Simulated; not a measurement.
MgO

```yaml
crystal:
  lattice:
    - [2.94510, 0.00000, 0.00000]
    - [0.00000, 2.94510, 0.00000]
    - [0.00000, 0.00000, 4.31795]
  atoms:
    - { symbol: Mg, position: [0.00000, 0.00000, 0.00000] }
    - { symbol: Mg, position: [0.50000, 0.50000, 0.50000] }
    - { symbol: O, position: [0.50000, 0.50000, 0.00000] }
    - { symbol: O, position: [0.00000, 0.00000, 0.50000] }
```

Space group I4/mmm; computed pressure about 5 GPa in this cell.

Level of theory: DFT PBE, scalar-relativistic, plane waves, PAW.

The density is the valence pseudo-density of a PAW calculation; it isn't the true density close to the nuclei.

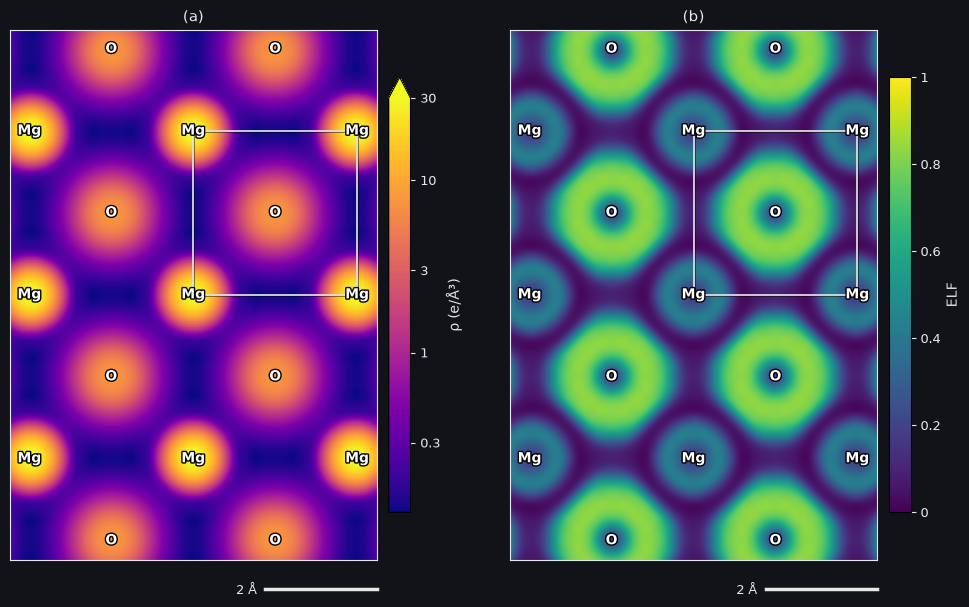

Figure 1. (a) valence charge density (pseudo); (b) electron localisation function on the (001) plane of the conventional cell.

What does the map show?

Answer. The section cuts through Mg and O sites. Mg–O (2.08 Å): ρ is about 0.35 e/Å³ halfway; the ELF peaks at about 0.85 in the valence shell of O, 0.6 Å from its nucleus, and is about 0.35 at the midpoint (a largely ionic contact). Between the atoms the lowest density in this plane is 0.12 e/Å³.

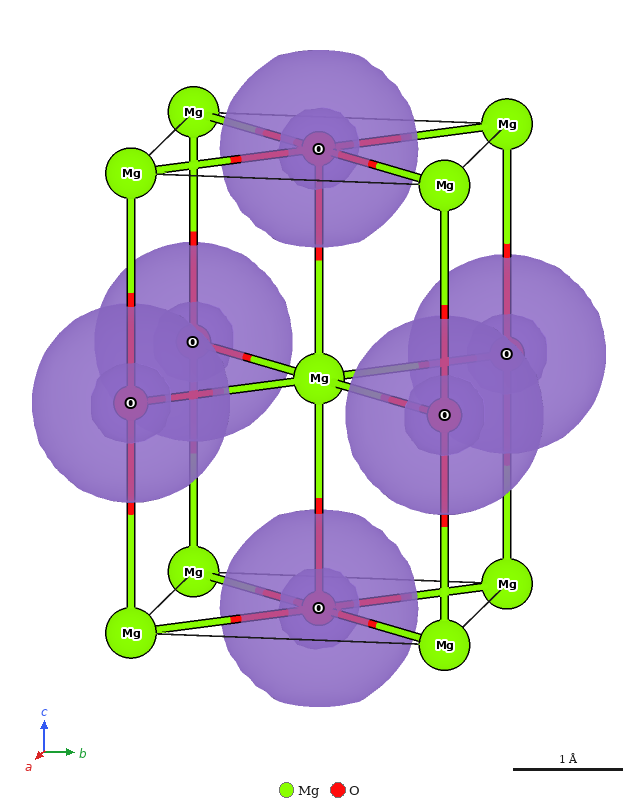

Figure 2. Isosurface of the electron localisation function at 0.7 (purple), seen slightly off an axis. Only the valence region is drawn (cores and ρ < 0.01 e/Å³ removed). Sticks mark near contacts.

Identify the bonds, lone pairs and shells in this picture.

Answer. At this value the surface marks out two regions wrapped around O (the valence shell of each), counted in one cell of 4 atoms. Regions shared between cells count once.


 Mg–O (2.16 Å): the ELF peaks at about 0.80 in the valence shell of O, 0.7 Å from its nucleus, and is about 0.35 at the midpoint: an ionic contact with no shared pair.

Does the calculation give a band gap?

Answer. It is gapped, with a Kohn–Sham gap of 4.7 eV on the k-point mesh (the band edges may lie off the mesh, which would make the gap smaller).

Time and hardware: the PBE cell relaxation behind this (4 atoms in its input) took 5.1 s of wall time on 8 threads of Intel Xeon Platinum 8375C (Ice Lake), with a peak memory of 0.56 GiB. Command: `dft run input.yaml --threads 8 --pin off --max-ram 16384MiB --backend cpu --events-out ev --progress --plain --runs-dir out`. The host was shared, and the program was a development build.
